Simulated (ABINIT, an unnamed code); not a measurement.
# InP (F-43m): elastic constants by linear response

How stiff is InP (F-43m), and how do its ions respond?

Method: DFT LDA, scalar-relativistic, plane waves, HGH norm-conserving pseudopotentials, in ABINIT 10.8.3.

**Measured values to reproduce.**

For InP, zinc blende (B3) (undoped (001) wafer, vertical gradient freeze, not indented), “Effect of the Indentation Load on the Raman Spectra of the InP Crystal” (2022, pmc:9331096) gives, by confocal micro-Raman, 532 nm: Raman mode (TO) 306.9 ± 0.3 cm⁻¹ [TO mode is forbidden in backscattering from a (001) surface, so the line is weak].

The database entry behind the starting cell differs from later determinations by our own check (0.1 to 0.3 % short, probably kX units), so it need not match the best structure at ambient conditions.

## Step 1: The starting structure

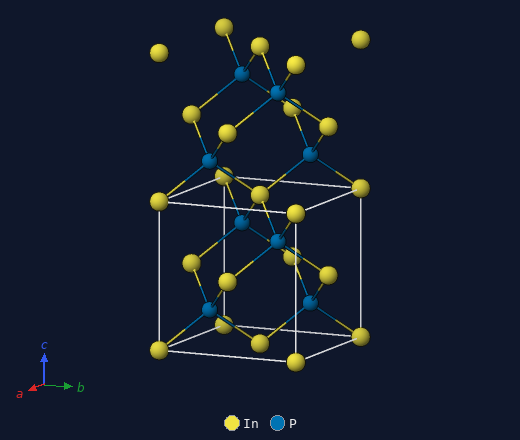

Start, viewed from a free direction; indium yellow, phosphorus blue. 1×1×2 cells are drawn. This picture shows the conventional cell, with its axes. Bonds to atoms that aren't drawn are left out. Some periodic images of atoms are drawn too.

## Step 2: Relaxation

The harmonic expansion needs vanishing forces, and a free crystal bears no stress, so cell and atoms are brought to rest. Stress is more sensitive to the basis than forces are: the last 3 Ha under the cutoff are smoothed with ecutsm.

The starting cell comes from a relaxation made beforehand in the unnamed code (LDA, PseudoDojo NC).

Contents of relax.abi:

```
# relaxation
ionmov 2
optcell 2
dilatmx 1.08
ntime 40
tolmxf 1.0d-05
tolvrs 1.0d-14
prtwf 0
prtden 0
chksymtnons 0

# basis, mesh and filling
ecut 31.0
ecutsm 3.0
ixc 7
ngkpt 10 10 10
nshiftk 1
shiftk 0.0 0.0 0.0
istwfk *1
occopt 1
nband 4
nstep 100
diemac 9.0
prtebands 0
prtgsr 0
useylm 1

# cell and atoms
acell 7.781227124 7.781227124 7.781227124
rprim 
    -0.7071067812 0.0 0.7071067812
    0.0 0.7071067812 0.7071067812
    -0.7071067812 0.7071067812 0.0
ntypat 2
znucl 49 15
natom 2
typat 1 2
xred 
    0.0 0.0 0.0
    0.25 0.25 0.25
pp_dirpath "./pseudo"
pseudos "In.hgh, P.hgh"
```

The run is started by

```bash
> OMP_NUM_THREADS=1 mpirun -n 4 abinit relax.abi > relax.log
```

Numbers of over 12 decimals in the logs are rounded to 6 here.

relax.abo, the main output file:

```text
[banners, grids, parts of the stress and lines that vanish by symmetry left out]
- input  file    -> relax.abi
- output file    -> relax.abo
- root for input  files -> relaxi
[...]
Symmetries : space group F-4 3 m (#216); Bravais cF (face-center cubic)
[...]
mpw =        3495          nfft =       91125          nkpt =          47
[...]
== DATASET  1 ==================================================================
[...]
cutoff_energies: {ecut:  31.0, pawecutdg:  -1.0, }
[...]
Exchange-correlation functional for the present dataset will be:
  LDA: Perdew-Wang 92 LSD fit to Ceperley-Alder data - ixc=7
[...]
ETOT  1  -8.671097    -8.671E+00 7.184E-02 2.776E+02
 ETOT  2  -8.704465    -3.337E-02 4.176E-05 2.261E+01
 ETOT  3  -8.706538    -2.073E-03 4.039E-05 1.956E+00
 ETOT  4  -8.706666    -1.273E-04 1.057E-06 1.693E-02
 ETOT  5  -8.706666    -7.902E-07 8.603E-08 1.618E-04
[...]
At SCF step   11       vres2   =  8.57E-15 < tolvrs=  1.00E-14 =>converged.
[...]
sigma(1 1)=  1.11837717E-04  sigma(3 2)=  0.00000000E+00
  sigma(2 2)=  1.11837717E-04  sigma(3 1)=  0.00000000E+00
  sigma(3 3)=  1.11837717E-04  sigma(2 1)=  0.00000000E+00
[...]
convergence: {deltae:  1.812E-13, res2:  8.568E-15, residm:  9.268E-14, diffor: null, }
etotal    :  -8.70666636E+00
[...]
ETOT  1  -8.706936    -8.707E+00 2.530E-04 7.011E-01
[...]
At SCF step    9       vres2   =  1.61E-15 < tolvrs=  1.00E-14 =>converged.
[...]
sigma(1 1)=  9.12303388E-05  sigma(3 2)=  0.00000000E+00
  sigma(2 2)=  9.12303388E-05  sigma(3 1)=  0.00000000E+00
  sigma(3 3)=  9.12303388E-05  sigma(2 1)=  0.00000000E+00
[...]
convergence: {deltae: -2.895E-13, res2:  1.611E-15, residm:  8.767E-19, diffor: null, }
etotal    :  -8.70700602E+00
[...]
ETOT  1  -8.706466    -8.706E+00 2.316E+01 1.172E+01
[...]
At SCF step   10       vres2   =  2.26E-16 < tolvrs=  1.00E-14 =>converged.
[...]
sigma(1 1)= -7.64213388E-06  sigma(3 2)=  0.00000000E+00
  sigma(2 2)= -7.64213388E-06  sigma(3 1)=  0.00000000E+00
  sigma(3 3)= -7.64213388E-06  sigma(2 1)=  0.00000000E+00
[...]
convergence: {deltae: -1.883E-13, res2:  2.260E-16, residm:  1.247E-19, diffor: null, }
etotal    :  -8.70760911E+00
[...]
ETOT  1  -8.707606    -8.708E+00 2.429E-10 6.675E-02
[...]
At SCF step    9       vres2   =  1.81E-16 < tolvrs=  1.00E-14 =>converged.
[...]
sigma(1 1)=  4.37761588E-07  sigma(3 2)=  0.00000000E+00
  sigma(2 2)=  4.37761588E-07  sigma(3 1)=  0.00000000E+00
  sigma(3 3)=  4.37761588E-07  sigma(2 1)=  0.00000000E+00
[...]
convergence: {deltae: -2.487E-13, res2:  1.811E-16, residm:  4.233E-20, diffor: null, }
etotal    :  -8.70761273E+00
[...]
ETOT  1  -8.707613    -8.708E+00 4.804E-10 1.967E-04
[...]
ETOT  6  -8.707613     7.461E-14 9.760E-18 7.452E-13
 ETOT  7  -8.707613    -2.522E-13 4.354E-19 6.430E-15
 At SCF step    7       vres2   =  6.43E-15 < tolvrs=  1.00E-14 =>converged.
[...]
sigma(1 1)=  1.86115878E-09  sigma(3 2)=  0.00000000E+00
  sigma(2 2)=  1.86115878E-09  sigma(3 1)=  0.00000000E+00
  sigma(3 3)=  1.86115878E-09  sigma(2 1)=  0.00000000E+00
[...]
convergence: {deltae: -2.522E-13, res2:  6.430E-15, residm:  4.354E-19, diffor: null, }
etotal    :  -8.70761275E+00
[...]
At Broyd/MD step   5, gradients are converged :
[...]
sigma(1 1)=  1.86115878E-09  sigma(3 2)=  0.00000000E+00
  sigma(2 2)=  1.86115878E-09  sigma(3 1)=  0.00000000E+00
  sigma(3 3)=  1.86115878E-09  sigma(2 1)=  0.00000000E+00
[...]
- sigma(1 1)=  5.47571818E-05  sigma(3 2)=  0.00000000E+00
- sigma(2 2)=  5.47571818E-05  sigma(3 1)=  0.00000000E+00
- sigma(3 3)=  5.47571818E-05  sigma(2 1)=  0.00000000E+00
[...]
fcart     -0.0000000000E+00 -0.0000000000E+00 -0.0000000000E+00
           strten      1.8611587813E-09  1.8611587811E-09  1.8611587813E-09
================================================================================

[key lines of the parts left out:]
pressure_GPa:  -5.4757E-05
Total energy (etotal) [Ha]= -8.70761274692386E+00
```

Elapsed: 42 s, on 4 MPI ranks of Intel Xeon at 2.70GHz, shared host.

Relaxation path:

| step | energy less that of the first step (eV) | largest force (eV/Å) | volume (Å³) |
| --- | --- | --- | --- |
| 1 | 0.0000 | 0.0000 | 49.37 |
| 2 | -0.0092 | 0.0000 | 48.87 |
| 3 | -0.0257 | 0.0000 | 46.83 |
| 4 | -0.0258 | 0.0000 | 46.98 |
| 5 | -0.0258 | 0.0000 | 46.97 |

```
conventional cell, symmetrised  before  after  change
                         a (Å)   5.823  5.727  -1.6 %
                         b (Å)   5.823  5.727  -1.6 %
                         c (Å)   5.823  5.727  -1.6 %
              volume (Å³/atom)   24.68  23.49  -4.9 %
```

The relaxed structure:

```xyz
2
Lattice="-2.8637 0.0000 2.8637 0.0000 2.8637 2.8637 -2.8637 2.8637 0.0000" Properties=species:S:1:pos:R:3 pbc="T T T"
In    0.0000    0.0000    0.0000
P    -1.4319    1.4319    1.4319
```

This step gave:

```
volume per atom : 23.49 Å³
pressure        : -5.48e-5 GPa
```

The volume changes by -4.9 % from the cell with which this run began.

## Step 3: Ground state

First-order wavefunctions inherit every error of the ground state, hence the very tight tolvrs. The mesh is shifted off Γ, since shifted meshes converge sums over the zone faster. ecutsm smooths the kinetic energy at the cutoff, which the strain response needs since the basis changes with the cell.

Contents of gs.abi:

```
# ground state
tolvrs 1.0d-16
prtden 1
prtwf 1

# basis, mesh and filling
ecut 31.0
ecutsm 3.0
ixc 7
ngkpt 8 8 8
nshiftk 4
shiftk 
    0.5 0.5 0.5
    0.5 0.0 0.0
    0.0 0.5 0.0
    0.0 0.0 0.5
istwfk *1
occopt 1
nband 4
nstep 100
diemac 9.0
prtebands 0
prtgsr 0
useylm 1

# cell and atoms
acell 7.653264908 7.653264908 7.653264908
rprim 
    -0.7071067812 0.0 0.7071067812
    0.0 0.7071067812 0.7071067812
    -0.7071067812 0.7071067812 0.0
ntypat 2
znucl 49 15
natom 2
typat 1 2
xred 
    0.0 0.0 0.0
    0.25 0.25 0.25
pp_dirpath "./pseudo"
pseudos "In.hgh, P.hgh"
```

The run is started by

```bash
> OMP_NUM_THREADS=1 mpirun -n 4 abinit gs.abi > gs.log
```

gs.abo, the main output file:

```text
[banners, grids, parts of the stress and lines that vanish by symmetry left out]
- input  file    -> gs.abi
- output file    -> gs.abo
- root for input  files -> gsi
[...]
Symmetries : space group F-4 3 m (#216); Bravais cF (face-center cubic)
[...]
mpw =        2661          nfft =       64000          nkpt =          60
[...]
== DATASET  1 ==================================================================
[...]
cutoff_energies: {ecut:  31.0, pawecutdg:  -1.0, }
[...]
Exchange-correlation functional for the present dataset will be:
  LDA: Perdew-Wang 92 LSD fit to Ceperley-Alder data - ixc=7
[...]
ETOT  1  -8.674391    -8.674E+00 2.278E-02 2.139E+02
 ETOT  2  -8.705267    -3.088E-02 1.162E-05 1.720E+01
 ETOT  3  -8.707517    -2.250E-03 3.758E-05 1.266E+00
 ETOT  4  -8.707626    -1.094E-04 7.715E-07 9.335E-03
 ETOT  5  -8.707627    -5.451E-07 1.245E-08 6.144E-05
[...]
ETOT 11  -8.707627    -2.913E-13 7.418E-17 3.391E-15
 ETOT 12  -8.707627     4.796E-14 1.030E-18 3.386E-18
 At SCF step   12       vres2   =  3.39E-18 < tolvrs=  1.00E-16 =>converged.
[...]
sigma(1 1)= -1.33969071E-07  sigma(3 2)=  0.00000000E+00
  sigma(2 2)= -1.33969071E-07  sigma(3 1)=  0.00000000E+00
  sigma(3 3)= -1.33969071E-07  sigma(2 1)=  0.00000000E+00
[...]
convergence: {deltae:  4.796E-14, res2:  3.386E-18, residm:  1.030E-18, diffor: null, }
etotal    :  -8.70762681E+00
[...]
sigma(1 1)= -1.33969071E-07  sigma(3 2)=  0.00000000E+00
  sigma(2 2)= -1.33969071E-07  sigma(3 1)=  0.00000000E+00
  sigma(3 3)= -1.33969071E-07  sigma(2 1)=  0.00000000E+00
[...]
- sigma(1 1)= -3.94150616E-03  sigma(3 2)=  0.00000000E+00
- sigma(2 2)= -3.94150616E-03  sigma(3 1)=  0.00000000E+00
- sigma(3 3)= -3.94150616E-03  sigma(2 1)=  0.00000000E+00
[...]
fcart     -0.0000000000E+00 -0.0000000000E+00 -0.0000000000E+00
           strten     -1.3396907129E-07 -1.3396907129E-07 -1.3396907129E-07
================================================================================

[key lines of the parts left out:]
pressure_GPa:   3.9415E-03
```

Run time: 7.9 s. Hardware: 4 MPI ranks; 30 s of CPU time.

Read from the output:

| Property | Result |
| --- | --- |
| pressure | 0.003942 GPa |

The cell stands at 0.0039 GPa, close enough for phonons.

## Step 4: The gap at rest

Empty bands on the ground state's density check that the gap assumed so far is there in this cell.

Contents of gap.abi:

```
# empty bands on the ground state's density
iscf -2
getden_filepath "gso_DEN"
tolwfr 1.0d-12
nbdbuf 2
prtwf 0

# basis, mesh and filling
ecut 31.0
ecutsm 3.0
ixc 7
ngkpt 12 12 12
nshiftk 1
shiftk 0.0 0.0 0.0
istwfk *1
occopt 1
nband 8
nstep 100
diemac 9.0
prtebands 0
prtgsr 0
useylm 1

# cell and atoms
acell 7.653264908 7.653264908 7.653264908
rprim 
    -0.7071067812 0.0 0.7071067812
    0.0 0.7071067812 0.7071067812
    -0.7071067812 0.7071067812 0.0
ntypat 2
znucl 49 15
natom 2
typat 1 2
xred 
    0.0 0.0 0.0
    0.25 0.25 0.25
pp_dirpath "./pseudo"
pseudos "In.hgh, P.hgh"
```

The run is started by

```bash
> OMP_NUM_THREADS=1 mpirun -n 4 abinit gap.abi > gap.log
```

gap.abo, the main output file:

```text
[banners, grids, parts of the stress and lines that vanish by symmetry left out]
- input  file    -> gap.abi
- output file    -> gap.abo
- root for input  files -> gapi
[...]
Symmetries : space group F-4 3 m (#216); Bravais cF (face-center cubic)
[...]
mpw =        2667          nfft =       64000          nkpt =          72
[...]
== DATASET  1 ==================================================================
[...]
cutoff_energies: {ecut:  31.0, pawecutdg:  -1.0, }
[...]
Exchange-correlation functional for the present dataset will be:
  LDA: Perdew-Wang 92 LSD fit to Ceperley-Alder data - ixc=7
[...]
-outvars: echo values of variables after computation
            acell      7.6532649080E+00  7.6532649080E+00  7.6532649080E+00 Bohr
================================================================================
```

Elapsed: 6.8 s, on 4 MPI ranks.

Numbers from this step:

```
gap on the k-mesh : 1.241 eV
```

In this cell the gap on the mesh is 1.2 eV, direct, so fixed occupations hold.

## Step 5: Zone-centre response

The derivative of the wavefunctions by k comes first, since the response to a field is built on it; then the field and the displacements that symmetry doesn't supply are solved at q = 0. Strain perturbations add the elastic and piezoelectric tensors.

It reads the wavefunctions written in step 3.

Contents of dfpt_gamma.abi:

```
ndtset 2

# common to the responses
getwfk_filepath "gso_WFK"
kptopt 2
nqpt 1
qpt 0.0 0.0 0.0
asr 0
chneut 0

# d/dk
rfelfd1 2
rfdir1 1 1 1
iscf1 -3
tolwfr1 1.0d-20

# displacements, field, strain
rfphon2 1
rfatpol2 1 2
rfdir2 1 1 1
rfelfd2 3
getddk2 1
rfstrs2 3
tolvrs2 1.0d-10
prtwf2 0

# basis, mesh and filling
ecut 31.0
ecutsm 3.0
ixc 7
ngkpt 8 8 8
nshiftk 4
shiftk 
    0.5 0.5 0.5
    0.5 0.0 0.0
    0.0 0.5 0.0
    0.0 0.0 0.5
istwfk *1
occopt 1
nband 4
nstep 100
diemac 9.0
prtebands 0
prtgsr 0
useylm 1

# cell and atoms
acell 7.653264908 7.653264908 7.653264908
rprim 
    -0.7071067812 0.0 0.7071067812
    0.0 0.7071067812 0.7071067812
    -0.7071067812 0.7071067812 0.0
ntypat 2
znucl 49 15
natom 2
typat 1 2
xred 
    0.0 0.0 0.0
    0.25 0.25 0.25
pp_dirpath "./pseudo"
pseudos "In.hgh, P.hgh"
```

The run is started by

```bash
> OMP_NUM_THREADS=1 mpirun -n 4 abinit dfpt_gamma.abi > dfpt_gamma.log
```

dfpt_gamma.abo, the main output file:

```text
[banners, grids, parts of the stress and lines that vanish by symmetry left out]
- input  file    -> dfpt_gamma.abi
- output file    -> dfpt_gamma.abo
- root for input  files -> dfpt_gammai
[...]
DATASET    1 : space group F-4 3 m (#216); Bravais cF (face-center cubic)
[...]
nfft =       64000          nkpt =        1024
[...]
DATASET    2 : space group F-4 3 m (#216); Bravais cF (face-center cubic)
[...]
nfft =       64000          nkpt =        1024
[...]
== DATASET  1 ==================================================================
[...]
cutoff_energies: {ecut:  31.0, pawecutdg:  -1.0, }
[...]
Exchange-correlation functional for the present dataset will be:
  LDA: Perdew-Wang 92 LSD fit to Ceperley-Alder data - ixc=7
[...]
- 15.00000   5.00000     10605                znucl, zion, pspdat
[...]
Perturbation : derivative vs k along direction   1
[...]
-ETOT  1  -8.305682     -8.306E+00 8.001E-01 0.000E+00
 ETOT  2  -8.330608     -2.493E-02 1.903E-02 0.000E+00
 ETOT  3  -8.330848     -2.402E-04 6.241E-04 0.000E+00
 ETOT  4  -8.330855     -6.628E-06 3.160E-05 0.000E+00
 ETOT  5  -8.330855     -2.753E-07 1.107E-06 0.000E+00
[...]
At SCF step   17   max residual=  9.98E-21 < tolwfr=  1.00E-20 =>converged.
[...]
Perturbation : derivative vs k along direction   2
[...]
-ETOT  1  -8.305682     -8.306E+00 8.001E-01 0.000E+00
[...]
At SCF step   17   max residual=  9.98E-21 < tolwfr=  1.00E-20 =>converged.
[...]
Perturbation : derivative vs k along direction   3
[...]
-ETOT  1  -8.305682     -8.306E+00 8.001E-01 0.000E+00
[...]
At SCF step   17   max residual=  9.98E-21 < tolwfr=  1.00E-20 =>converged.
[...]
1        1       3.7027834844    0.0000000000
     1        2      -1.8513917422   -0.0000000000
     1        3      -1.8513917422   -0.0000000000
     2        1      -1.8513917422   -0.0000000000
     2        2       3.7027834844    0.0000000000
     2        3       1.8513917422   -0.0000000000
     3        1      -1.8513917422   -0.0000000000
     3        2       1.8513917422   -0.0000000000
     3        3       3.7027834844    0.0000000000
[...]
== DATASET  2 ==================================================================
[...]
cutoff_energies: {ecut:  31.0, pawecutdg:  -1.0, }
[...]
Exchange-correlation functional for the present dataset will be:
  LDA: Perdew-Wang 92 LSD fit to Ceperley-Alder data - ixc=7
[...]
Perturbation : displacement of atom   1   along direction   1
[...]
-ETOT  1   5.996261     -2.736E+01 7.932E-02 4.645E+03
[...]
At SCF step    9       vres2   =  8.64E-11 < tolvrs=  1.00E-10 =>converged.
[...]
Perturbation : displacement of atom   2   along direction   1
[...]
-ETOT  1   53.263019188770     -1.419E+02 2.362E+00 1.747E+05
[...]
At SCF step   10       vres2   =  8.03E-11 < tolvrs=  1.00E-10 =>converged.
[...]
Perturbation : homogeneous electric field along direction   1
[...]
-ETOT  1  -209.24754456993     -2.092E+02 1.280E+02 3.789E+04
[...]
At SCF step   10       vres2   =  4.53E-11 < tolvrs=  1.00E-10 =>converged.
[...]
-ETOT  1   2.136587     -4.972E+00 6.400E+00 3.208E+03
[...]
At SCF step    9       vres2   =  3.79E-11 < tolvrs=  1.00E-10 =>converged.
[...]
-ETOT  1   2.136600     -4.972E+00 6.400E+00 3.208E+03
[...]
-ETOT  1   2.136723     -4.972E+00 6.400E+00 3.208E+03
[...]
-ETOT  1   1.308559     -3.681E+00 1.351E+00 2.340E+03
[...]
-ETOT  1   1.308654     -3.681E+00 1.351E+00 2.340E+03
[...]
At SCF step    9       vres2   =  1.07E-11 < tolvrs=  1.00E-10 =>converged.
[...]
-ETOT  1   1.308431     -3.681E+00 1.351E+00 2.340E+03
[...]
ETOT  8  0.816230     -3.676E-11 4.722E-11 9.349E-10
 ETOT  9  0.816230     -1.045E-12 2.358E-12 1.322E-11
 At SCF step    9       vres2   =  1.32E-11 < tolvrs=  1.00E-10 =>converged.
[...]
Dielectric tensor, in cartesian coordinates,
[...]
1    4   1    4         9.6468098082        -0.0000000000
   1    4   2    4         0.0000000000        -0.0000000000
   1    4   3    4         0.0000000000        -0.0000000000
   2    4   1    4         0.0000000000        -0.0000000000
   2    4   2    4         9.6468098082        -0.0000000000
   2    4   3    4        -0.0000000000        -0.0000000000
   3    4   1    4         0.0000000000        -0.0000000000
   3    4   2    4        -0.0000000000        -0.0000000000
   3    4   3    4         9.6468098082        -0.0000000000
  Effective charges, in cartesian coordinates,
[...]
1    1   1    4         2.3538929857         0.0000000000
   2    1   1    4         0.0000000000         0.0000000000
   3    1   1    4        -0.0000000000         0.0000000000
   1    2   1    4        -2.3542938713         0.0000000000
   2    2   1    4         0.0000000000         0.0000000000
[...]
Effective charges, in cartesian coordinates,
[...]
Rigid-atom elastic tensor , in cartesian coordinates,
[...]
Rigid-atom proper piezoelectric tensor, in cartesian coordinates,
[...]
2    4   2    6         0.0124116704         0.0000000000
   2    4   3    6        -0.0000000000         0.0000000000
   3    4   1    5         0.0000000000         0.0000000000
   3    4   2    5         0.0000000000         0.0000000000
   3    4   3    5        -0.0000000000         0.0000000000
   3    4   1    6         0.0000000000         0.0000000000
   3    4   2    6         0.0000000000         0.0000000000
   3    4   3    6         0.0124116710         0.0000000000
  Phonon wavevector (reduced coordinates) :  0.00000  0.00000  0.00000
 Phonon energies in Hartree :
[...]
Phonon frequencies in cm-1    :
-  6.454480E-01  6.454481E-01  6.454483E-01  3.114706E+02  3.114706E+02
-  3.114706E+02
  Phonon at Gamma, with non-analyticity in the
[...]
Phonon energies in Hartree :
[...]
Phonon frequencies in cm-1    :
-  6.454480E-01  6.454481E-01  6.455060E-01  3.114706E+02  3.114706E+02
-  3.488370E+02
  Phonon at Gamma, with non-analyticity in the
[...]
Phonon energies in Hartree :
[...]
Phonon frequencies in cm-1    :
-  6.454480E-01  6.454483E-01  6.455058E-01  3.114706E+02  3.114706E+02
-  3.488370E+02
  Phonon at Gamma, with non-analyticity in the
[...]
Phonon energies in Hartree :
[...]
Phonon frequencies in cm-1    :
-  6.454481E-01  6.454483E-01  6.455058E-01  3.114706E+02  3.114706E+02
-  3.488370E+02
[...]
fcart2     0.0000000000E+00  0.0000000000E+00  0.0000000000E+00
           strten2     0.0000000000E+00  0.0000000000E+00  0.0000000000E+00
================================================================================
```

Elapsed: 13 min, on 4 MPI ranks.

This step gave:

* miss of the charge sum rule: 4.01e-4 e
* largest acoustic frequency at the zone centre before the sum rule: 0.65 cm⁻¹
* highest optical zone-centre mode (no LO-TO term): 311.5 cm⁻¹
* lowest optical zone-centre mode: 311.5 cm⁻¹
* mean high-frequency dielectric constant: 9.647
* largest Born charge in size (third of the trace): 2.354 e

Born charge (rows field, columns displacement), before the sum rule (e), principal values of the symmetric part by kind of site:

```csv
atom,atoms with these values,low,middle,high,mean
In1,1,2.35,2.35,2.35,2.35
P2,1,-2.35,-2.35,-2.35,-2.35
```

In full for In1:

```
2.35 0.00 0.00
0.00 2.35 0.00
0.00 0.00 2.35
```

High-frequency dielectric tensor:

```
9.65 0.00 0.00
0.00 9.65 0.00
0.00 0.00 9.65
```

The acoustic modes at Γ come out as far as 0.7 cm⁻¹ from zero, where they should vanish, a small numerical error; the Born charges miss their sum rule by 4.0e-4 e, which is good.

(Part 1 of 3 ends here.)

[Host names and launcher messages were left out of these logs when they were recorded.]

[Logs are printed without paths, hosts, clocks, repeated set-up lines and the standing remarks that a program may print on its own settings, such as how far it seeks lower states.]

[Hosts, paths, dates, database ids (printed as entryN), source tags and the programs' standing remarks are cut or masked in the printed files.]
